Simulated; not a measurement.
# Bi2Rh3S2: from the listed structure to its properties, part 2 of 2

The task, for Bi2Rh3S2: find the equilibrium cell and compute bands, density of states and charges.

DFT LDA, scalar-relativistic, plane waves, PAW.

### 4 Electronic structure at the relaxed geometry

Input file input.yaml:

```yaml
crystal:
  lattice:
    - [5.5984795456, -4.1266749678, -0.0182391809]
    - [5.5984795456, 4.1266749678, -0.0182391809]
    - [-5.3562874993, 0.0, 5.7116220504]
  atoms:
    - { symbol: Bi, position: [0.9933989561, 0.9933989561, 0.2504435949] }
    - { symbol: Bi, position: [0.4982361584, 0.4982361584, 0.2469792996] }
    - { symbol: Bi, position: [0.5017638416, 0.5017638416, 0.7530207004] }
    - { symbol: Bi, position: [0.0066010439, 0.0066010439, 0.7495564051] }
    - { symbol: Rh, position: [0.5, 0.0, 0.0] }
    - { symbol: Rh, position: [0.2476247553, 0.7523752447, 0.0] }
    - { symbol: Rh, position: [0.7523752447, 0.2476247553, 0.0] }
    - { symbol: Rh, position: [0.0, 0.5, 0.0] }
    - { symbol: Rh, position: [0.2442228424, 0.2442228424, 0.2447819698] }
    - { symbol: Rh, position: [0.7557771576, 0.7557771576, 0.7552180302] }
    - { symbol: S, position: [0.5464980887, 0.0047020019, 0.3134614866] }
    - { symbol: S, position: [0.0047020019, 0.5464980887, 0.3134614866] }
    - { symbol: S, position: [0.4535019113, 0.9952979981, 0.6865385134] }
    - { symbol: S, position: [0.9952979981, 0.4535019113, 0.6865385134] }
basis:
  ecutwfc: 420
kpoints:
  mp_grid: { grid: [6, 6, 6] }
  band_path:
    path:
      - [[0.0, 0.0, 0.0], [0.0, 0.0, 0.5], [-0.25473372, 0.25473372, 0.5]]
      - [[-0.74526628, -0.25473372, 0.5], [-0.5, -0.5, 0.5], [0.0, 0.0, 0.0], [-0.5, 0.5, 0.0]]
      - [[-0.5, 0.0, 0.5], [0.0, 0.0, 0.0], [-0.5, 0.0, 0.0]]
    npoints: 10
hamiltonian:
  xc: lda
scf:
  occupations: { method: gaussian, width: 0.1 }
  n_extra_bands: 35
output:
  forces: true
  stress: true
  eigenvalues: true
  populations: true
  dos: { projected: true, de: 0.02, nscf_kmesh: { grid: [9, 9, 9] } }
  bader: false
  write_density: true
  write_potential: true
  elf: true
  volumetric_format: npy
```

Command:

```console
> dft run input.yaml --threads 8 --pin off --max-ram 22528MiB --backend cpu --events-out ev --progress --plain --runs-dir out
```

Standard output:

```text
Warning: RAYON_NUM_THREADS=8 ignored (pool sized by the plan → 8); use --threads N
scf.n_extra_bands = 35 over 93 filled bands (N_el = 186.0): the run solves 128 bands
Engine: dft, x86_64-unknown-linux-gnu
Pseudopotentials: kind: paw
Pseudopotential: Bi, paw, valence charge 15, recommended cutoff 420 eV (normal), Bi.paw
Pseudopotential: Rh, paw, valence charge 17, recommended cutoff 420 eV (normal), Rh.paw
Pseudopotential: S, paw, valence charge 6, recommended cutoff 420 eV (normal), S.paw
Functional definition: SPW92
  exchange = slater_x
  correlation = pw_c
Crystal: 14 atoms, lattice volume = 263.106 Å³
Basis set: ecut = 420 eV, 5159 PW (Γ)
Bands: 128, of which v1, the nominal top of the filled ones, is band 93 counted from 1 (92 counted from 0)
Symmetry: 4 space group operations
Space group: C2/m (ITA 12), of the structure as read, at distance tolerance 6.4e-5 Å
k-points: 68 of 216
Non-local potential: Bi, projectors of the file, l = 0: 2, l = 1: 2, l = 2: 2, l = 3: 2
Non-local potential: Rh, projectors of the file, l = 0: 3, l = 1: 2, l = 2: 2, l = 3: 1
Non-local potential: S, projectors of the file, l = 0: 2, l = 1: 2, l = 2: 2
PAW form: soft (Blöchl's): semilocal exchange-correlation on the pseudo side does not see the compensation charge
PAW frozen core: Bi, regenerated for the run's functional, and the local potential with it (the file was generated under x = pbe(κ = 0.804, μ = 0.2195149727645171), c = pbe(β = 0.06672455060314922))
PAW frozen core: Rh, regenerated for the run's functional, and the local potential with it (the file was generated under x = pbe(κ = 0.804, μ = 0.2195149727645171), c = pbe(β = 0.06672455060314922))
PAW frozen core: S, regenerated for the run's functional, and the local potential with it (the file was generated under x = pbe(κ = 0.804, μ = 0.2195149727645171), c = pbe(β = 0.06672455060314922))
PAW one-centre angular grid: Bi, 590 points (default); XC on 64 Gauss nodes
PAW one-centre angular grid: Rh, 590 points (default); XC on 64 Gauss nodes
PAW one-centre angular grid: S, 110 points (default); XC on 64 Gauss nodes
Initial density: superposition of atomic densities (neutral atoms: chi_scale 0, normalization atom), corrected by the library's trained network
Initial wavefunctions: pseudopotential atomic-orbital guess
Functional: x = slater, c = lda
SCF iter   1: F=—  HF=-89499.435192 eV  |F-HF|=—  |Δ(HF+E_count)|=         —  Δρ=1.09e-2  dr2=3.30e-1  ethr=1.77e-3  ⟨swp⟩=5.0  Hψ=32454  notcnv=0  defer=1094
preconditioner: auto → Kerker (q_TF=auto, 2.575 Å⁻¹)  [metal: Δε(μ)=0.006 eV  Ē_g=15.696 eV  σ=0.100 eV  W_gap=0.03  n_scr=78 (ndim 8)  ℏωp=26.9 eV  f_vac=0.001  D(μ)=8.33/eV (n_scr^D=54)]
SCF iter   2: F=—  HF=-89499.390153 eV  |F-HF|=—  |Δ(HF+E_count)|=   4.50e-2  Δρ=5.75e-3  dr2=1.26e-1  ethr=1.78e-4  ⟨swp⟩=1.0  Hψ=10064  notcnv=0  defer=1134
SCF iter   3: F=—  HF=-89499.360750 eV  |F-HF|=—  |Δ(HF+E_count)|=   2.94e-2  Δρ=1.16e-3  dr2=9.17e-3  ethr=6.79e-5  ⟨swp⟩=2.0  Hψ=9647  notcnv=0  defer=1134
SCF iter   4: F=—  HF=-89499.358349 eV  |F-HF|=—  |Δ(HF+E_count)|=   2.40e-3  Δρ=3.19e-4  dr2=5.32e-4  ethr=4.93e-6  ⟨swp⟩=2.0  Hψ=9833  notcnv=0  defer=1134
SCF iter   5: F=—  HF=-89499.358225 eV  |F-HF|=—  |Δ(HF+E_count)|=   1.23e-4  Δρ=9.53e-5  dr2=4.65e-5  ethr=2.86e-7  ⟨swp⟩=2.0  Hψ=9774  notcnv=0  defer=1134
SCF iter   6: F=—  HF=-89499.357810 eV  |F-HF|=—  |Δ(HF+E_count)|=   4.15e-4  Δρ=3.82e-5  dr2=6.63e-6  ethr=2.50e-8  ⟨swp⟩=2.2  Hψ=10729  notcnv=0  defer=1173
SCF iter   7: F=—  HF=-89499.357809 eV  |F-HF|=—  |Δ(HF+E_count)|=   9.85e-7  Δρ=1.18e-5  dr2=9.36e-7  ethr=3.56e-9  ⟨swp⟩=2.0  Hψ=9902  notcnv=0  defer=1182
SCF iter   8: F=-89499.357809 eV  HF=-89499.357809 eV  |F-HF|=5.12e-8  |Δ(HF+E_count)|=   1.30e-7  Δρ=5.78e-6  dr2=7.95e-8  ethr=5.38e-11  ⟨swp⟩=16.4  Hψ=77170  notcnv=0
SCF 1 converged in 8 iterations: F = -89499.357809 eV  dr2 = 7.95e-8
NSCF: frozen V_eff on 73 k-points
NSCF: frozen V_eff on 205 k-points
SCF converged after 8 iterations
Free energy (F): -89499.357809 eV
Harris-Foulkes:  -89499.357809 eV  (|F-HF|=5.12e-8)
Internal energy: -89499.314848 eV  (E = F + TS)
E sigma→0 (E₀):  -89499.336329 eV
Entropy (-TS):   -0.042961 eV (-3.069 meV/atom)
Fermi energy:    14.643629 eV
--- Per-component energies (eV) ---
  E_band       = -1289.351088
  E_kinetic    = 5114.086419
  E_local      = -21385.599688  (includes V_loc(G=0)·N_el)
  E_nonlocal   = 4552.081095
  E_hartree    = 7940.091757
  E_xc         = -2320.243325
  E_vxc        = -2611.131076  (∫ρ·V_xc dr)
  E_paw        = -64480.278655  (= ΣΔE_a)
  E_vpaw       = -2838.960175  (= ΣTr[D̂ρ^β])
  E_aug_tail   = 0.002500  (compensation charges beyond the density's cutoff)
  E_ewald      = -18923.783095
  E_core_change = 4.328144  (= ΣΔE_core)
  E_smearing   = -0.042961  (= −TS)
  E_closure    = -0.000000  (closes the sum)
  Σ components = -89499.357809   (vs F -89499.357809, Δ=0.00e0)
--- Forces (eV/Å), atoms counted from 1 ---
  atom   1  Bi    -0.00045329     0.00000000     0.00024575
  atom   2  Bi    -0.00003823     0.00000000    -0.00112483
  atom   3  Bi     0.00003823     0.00000000     0.00112483
  atom   4  Bi     0.00045329     0.00000000    -0.00024575
  atom   5  Rh     0.00000000     0.00000000     0.00000000
  atom   6  Rh     0.00000000    -0.00063127     0.00000000
  atom   7  Rh    -0.00000000     0.00063127    -0.00000000
  atom   8  Rh     0.00000000     0.00000000     0.00000000
  atom   9  Rh     0.00106564     0.00000000     0.00019162
  atom  10  Rh    -0.00106564     0.00000000    -0.00019162
  atom  11  S     -0.00020244    -0.00109691     0.00017047
  atom  12  S     -0.00020244     0.00109691     0.00017047
  atom  13  S      0.00020244     0.00109691    -0.00017047
  atom  14  S      0.00020244    -0.00109691    -0.00017047
  max |Σ_I F_I| component: 8.67e-19 eV/Å
--- Stress (GPa, compression-positive) ---
        0.000897       0.000000       0.001459
        0.000000       0.002828      -0.000000
        0.001460      -0.000000      -0.001265
  P = ⅓ Tr σ = 0.0008 GPa (0.008 kbar)
--- Band table (eV; the first three rows and the last of 68) ---
  k-point 0: bands = ["-63.8709", "-63.8686", "-63.7959", "-63.7948", "-63.7483", "-63.7450", "-32.2697", "-32.2697", "-32.1953", "-32.0942", "-32.0321", "-32.0181", "-31.7845", "-31.7755", "-31.7015", "-31.6971", "-31.6660", "-31.6585", "-31.6433", "-31.6280", "-31.6073", "-31.6038", "-31.5806", "-31.5503", "-8.3112", "-8.3099", "-8.3090", "-8.3078", "-8.3041", "-8.2942", "-8.2888", "-8.2881", "-8.2864", "-8.2834", "-8.2823", "-8.2780", "-8.2777", "-8.2728", "-8.2708", "-8.2706", "-8.2640", "-8.2487", "-8.2420", "-8.2243", "-0.3849", "0.8954", "1.0160", "1.0403", "2.8706", "3.4012", "3.4550", "3.5996", "7.4370", "7.6962", "7.6993", "7.6995", "7.8813", "8.0271", "9.6105", "9.7877", "9.8519", "10.2199", "10.3376", "10.3979", "10.4757", "10.5105", "10.7753", "10.7977", "10.8157", "10.8436", "10.8828", "11.1702", "11.1754", "11.2591", "11.4558", "11.6986", "11.8286", "11.8692", "12.0333", "12.2901", "12.3703", "12.7929", "12.8032", "13.0144", "13.1916", "13.2441", "13.2665", "13.2735", "13.3268", "13.4510", "13.8521", "14.6813", "14.9163", "15.5009", "15.8279", "15.8511", "15.9947", "16.3011", "16.7754", "17.1295", "17.2550", "17.4778", "17.6491", "18.2354", "18.3380", "18.3438", "18.5124", "18.6132", "18.9099", "19.0037", "19.4077", "19.5331", "19.5983", "20.0147", "20.7732", "21.3032", "21.7313", "21.8738", "22.2061", "22.5558", "22.5941", "24.5524", "24.7736", "25.0331", "25.4265", "25.5305", "25.5704", "25.8513"]
  k-point 1: bands = ["-63.8709", "-63.8686", "-63.7959", "-63.7947", "-63.7483", "-63.7450", "-32.2697", "-32.2696", "-32.1953", "-32.0942", "-32.0321", "-32.0181", "-31.7843", "-31.7755", "-31.7015", "-31.6971", "-31.6662", "-31.6585", "-31.6433", "-31.6280", "-31.6072", "-31.6038", "-31.5806", "-31.5503", "-8.3090", "-8.3078", "-8.3069", "-8.3052", "-8.3028", "-8.2949", "-8.2903", "-8.2877", "-8.2877", "-8.2834", "-8.2827", "-8.2772", "-8.2757", "-8.2725", "-8.2707", "-8.2705", "-8.2646", "-8.2505", "-8.2461", "-8.2281", "-0.2995", "0.8856", "0.9358", "1.0037", "2.8689", "3.3329", "3.4538", "3.5454", "7.6599", "7.8163", "7.8201", "7.8612", "8.0211", "8.1849", "9.5747", "9.6600", "9.7430", "9.9380", "10.1915", "10.2261", "10.4261", "10.5962", "10.6511", "10.7219", "10.7891", "10.8910", "10.9798", "11.1089", "11.1645", "11.1672", "11.5864", "11.7154", "11.9277", "11.9995", "12.0401", "12.2945", "12.4751", "12.7865", "12.8337", "12.9994", "13.0309", "13.1991", "13.3125", "13.3298", "13.4465", "13.5715", "13.7496", "14.6284", "14.9762", "15.4277", "15.4346", "15.7816", "15.8658", "16.0359", "16.5452", "16.8473", "16.9238", "17.1694", "17.2880", "18.0982", "18.1663", "18.2530", "18.7314", "18.9374", "19.3465", "19.3879", "19.6527", "20.1242", "20.3259", "20.6071", "21.3819", "21.7267", "21.8788", "22.1885", "22.4015", "22.7881", "22.8407", "23.6653", "24.2262", "24.7561", "24.8614", "25.1260", "25.3632", "25.4785"]
  k-point 2: bands = ["-63.8709", "-63.8687", "-63.7959", "-63.7947", "-63.7483", "-63.7450", "-32.2697", "-32.2696", "-32.1954", "-32.0943", "-32.0321", "-32.0181", "-31.7840", "-31.7756", "-31.7015", "-31.6971", "-31.6665", "-31.6585", "-31.6433", "-31.6280", "-31.6070", "-31.6038", "-31.5806", "-31.5503", "-8.3068", "-8.3042", "-8.3012", "-8.2995", "-8.2964", "-8.2955", "-8.2919", "-8.2905", "-8.2882", "-8.2839", "-8.2815", "-8.2765", "-8.2735", "-8.2729", "-8.2707", "-8.2669", "-8.2656", "-8.2570", "-8.2538", "-8.2378", "-0.0606", "0.6620", "0.8664", "0.9794", "2.7915", "3.2778", "3.3926", "3.5207", "7.9893", "8.0719", "8.1920", "8.2645", "8.3771", "8.6505", "9.2906", "9.3847", "9.5238", "9.5479", "9.9083", "10.0376", "10.2567", "10.3696", "10.4905", "10.6879", "10.8156", "11.0434", "11.0629", "11.1445", "11.1590", "11.1871", "11.4484", "11.8043", "11.9490", "12.0175", "12.2487", "12.2859", "12.3578", "12.7422", "12.7842", "13.1037", "13.1054", "13.1825", "13.3016", "13.4833", "13.5901", "13.7030", "13.8003", "14.4662", "14.5912", "15.0931", "15.3535", "15.4212", "15.5775", "15.7145", "15.7183", "16.4140", "16.7876", "17.0191", "17.1947", "17.8748", "18.1058", "18.1415", "19.2617", "19.8416", "19.9325", "20.2378", "20.2458", "20.8805", "21.2241", "21.5359", "22.1369", "22.1673", "22.2846", "22.4127", "22.5161", "23.0699", "23.3452", "23.5016", "23.5164", "23.9147", "24.2721", "24.8530", "24.9562", "25.2390"]
  k-point 67: bands = ["-63.8699", "-63.8694", "-63.7976", "-63.7936", "-63.7476", "-63.7454", "-32.3147", "-32.2414", "-32.1336", "-32.1179", "-32.0645", "-32.0072", "-31.7910", "-31.7662", "-31.7057", "-31.7000", "-31.6569", "-31.6558", "-31.6384", "-31.6371", "-31.6149", "-31.6085", "-31.5713", "-31.5504", "-8.3071", "-8.2987", "-8.2969", "-8.2954", "-8.2944", "-8.2940", "-8.2934", "-8.2918", "-8.2834", "-8.2834", "-8.2813", "-8.2794", "-8.2771", "-8.2752", "-8.2693", "-8.2672", "-8.2639", "-8.2639", "-8.2494", "-8.2485", "0.2529", "0.3545", "0.7391", "1.0695", "3.0655", "3.1279", "3.1641", "3.4443", "7.6762", "7.9896", "8.4097", "8.6865", "8.8716", "9.0527", "9.2587", "9.6242", "9.6500", "9.6548", "9.7232", "10.1632", "10.1663", "10.2277", "10.3815", "10.7320", "10.8044", "10.8739", "10.9358", "11.0244", "11.2310", "11.2346", "11.4779", "11.6345", "11.6777", "12.1829", "12.4515", "12.4900", "12.4928", "12.7973", "12.8479", "13.0279", "13.0631", "13.0771", "13.2304", "13.4397", "13.4548", "13.5242", "13.6028", "13.7185", "13.7706", "14.8955", "15.0089", "15.0618", "15.2301", "15.7726", "16.0971", "16.3538", "17.0391", "17.1686", "17.6075", "17.6952", "18.6041", "18.7859", "19.9910", "20.3769", "20.4839", "20.5208", "20.5250", "20.6110", "21.1937", "21.4149", "21.7406", "22.0560", "22.1660", "22.4295", "22.4936", "22.5664", "23.8418", "24.2641", "24.4724", "24.5141", "24.5411", "24.7267", "24.7761", "24.7860"]
--- Löwdin populations: 14 sites ---
  site symbol       q [e]
     0     Bi     14.7197
     1     Bi     14.7684
     2     Bi     14.7684
     3     Bi     14.7197
     4     Rh     16.8986
     5     Rh     16.8943
     6     Rh     16.8943
     7     Rh     16.8986
     8     Rh     16.8828
     9     Rh     16.8828
    10      S      6.1394
    11      S      6.1394
    12      S      6.1394
    13      S      6.1394
  spilling = 0.005993 (of n_electrons = 186.000000)
```

Run time: 2.9 min. Hardware: 8 threads of AMD EPYC (Zen 3), shared host; peak memory 4.4 GiB.

By site:

| atom | Löwdin electrons |
| --- | --- |
| Bi1 | 14.72 |
| Bi2 | 14.77 |
| Bi3 | 14.77 |
| Bi4 | 14.72 |
| Rh5 | 16.90 |
| Rh6 | 16.89 |
| Rh7 | 16.89 |
| Rh8 | 16.90 |
| Rh9 | 16.88 |
| Rh10 | 16.88 |
| S11 | 6.14 |
| S12 | 6.14 |
| S13 | 6.14 |
| S14 | 6.14 |

The Löwdin counts miss 1.12 of the 186 electrons, which the atomic orbitals do not span, so they are no charges.

From bands.tsv, the levels nearest the Fermi level at the path's corners, in eV from the Fermi level:

```tsv
point	band 90	band 91	band 92	band 93	band 94	band 95	band 96	band 97
Γ	-1.19	-0.79	0.04	0.27	0.86	1.18	1.21	1.35
A	-0.94	-0.58	-0.28	-0.11	0.04	0.39	0.74	0.83
I2	-1.08	-0.45	-0.40	-0.11	0.42	0.64	1.09	1.20
I	-1.08	-0.45	-0.40	-0.11	0.42	0.64	1.09	1.20
M2	-1.12	-1.04	-0.93	-0.87	0.25	0.36	0.42	0.59
Γ	-1.19	-0.79	0.04	0.27	0.86	1.18	1.21	1.35
Y	-1.01	-0.94	-0.94	-0.65	-0.57	0.25	0.53	0.57
L2	-0.90	-0.62	-0.62	-0.18	0.06	0.44	0.53	0.76
Γ	-1.19	-0.79	0.04	0.27	0.86	1.18	1.21	1.35
V2	-0.67	-0.61	-0.49	0.05	0.10	0.43	0.56	0.72
```

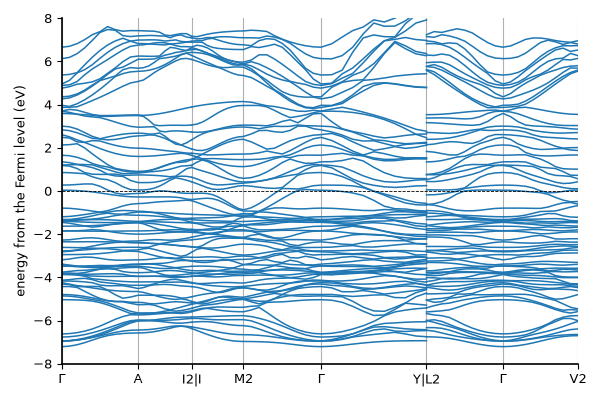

Bands along the path. Deeper bands lie below the window drawn.

Counts of states by energy window (eV from the Fermi level), total and by projection:

```csv
from,to,total,Bi 6p,Rh 5s,Rh 4d,S 3p
-7,-6,9.34,1.25,0.44,3.07,4.15
-6,-5,7.86,1.12,0.30,2.83,3.29
-5,-4,12.90,1.92,0.34,6.91,3.28
-4,-3,16.04,3.26,0.24,10.10,1.89
-3,-2,12.64,1.43,0.18,9.10,1.44
-2,-1,15.91,1.01,0.25,12.24,1.75
-1,0,7.17,0.92,0.13,4.62,1.08
0,1,7.11,1.67,0.09,3.53,1.44
1,2,7.92,3.45,0.07,2.25,1.61
2,3,6.52,2.87,0.11,1.73,1.22
3,4,4.43,2.09,0.11,1.06,0.76
4,5,1.62,0.18,0.73,0.05,0.09
5,6,6.45,0.57,2.53,0.19,0.28
```

A further 104 or so states lie below the table's range.

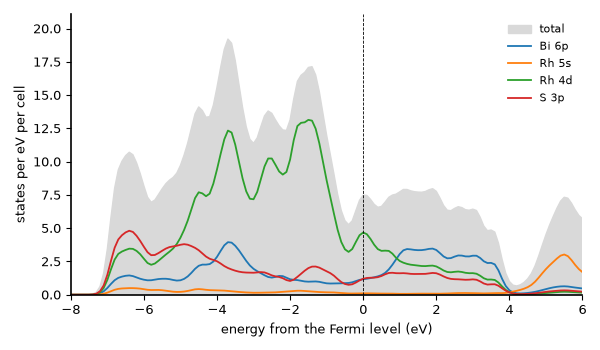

Total and projected density of states, smoothed over about 0.40 eV.

Axes a, b and c in the maps are those of this run's conventional cell (a, b, c = 11.197, 8.253, 7.830 Å).

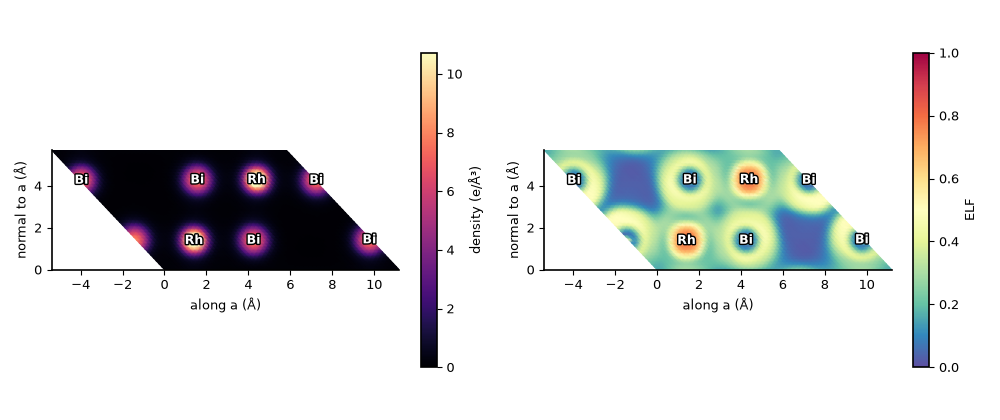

Density (left) and ELF (right) in a lattice plane of the grid's cell (edges 11.20 and 7.83 Å, at 0.000 of the third edge), which holds Bi and Rh. Only atoms in the plane are labelled; the density scale stops at 10.72 e/Å³. Both are smooth fields of the valence electrons: close to the nuclei they are not physical.

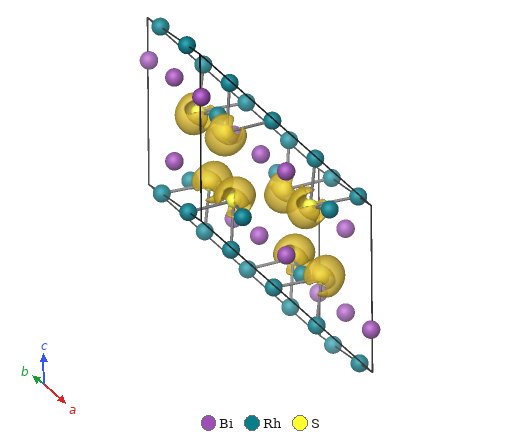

Surface of ELF = 0.80, drawn in one cell.

The highest ELF values outside the cores: 0.93 in the shell around S, 0.8 Å from S; 0.86 beside S, off the lines to its neighbours, 0.8 Å from S.

### 5 Summary of results

The summary covers parts 1 to 2. Changes of volume or cell count from the first structure of part 1.

| quantity | value |
| --- | --- |
| relaxed cell (conventional) | a = 11.197 Å, b = 8.253 Å, c = 7.830 Å, α = 90.00°, β = 133.35°, γ = 90.00° |
| space group (0.01 Å) | C2/m (No. 12) |
| volume | 18.79 Å³/atom |
| formation energy (elements from runs with the same settings, not shown) | -0.43 eV/atom |
| gap | none (metal) |
| states at the Fermi level | 6.52 per eV per cell |

In words: The cell shrank by 6.4 % in volume on relaxing. There is no gap at this level. Of the projected weight within 0.25 eV of the Fermi level, the largest part is Rh 4d (64 %) and S 3p (16 %). These runs have no spin-orbit coupling; with Bi it would split and shift bands.
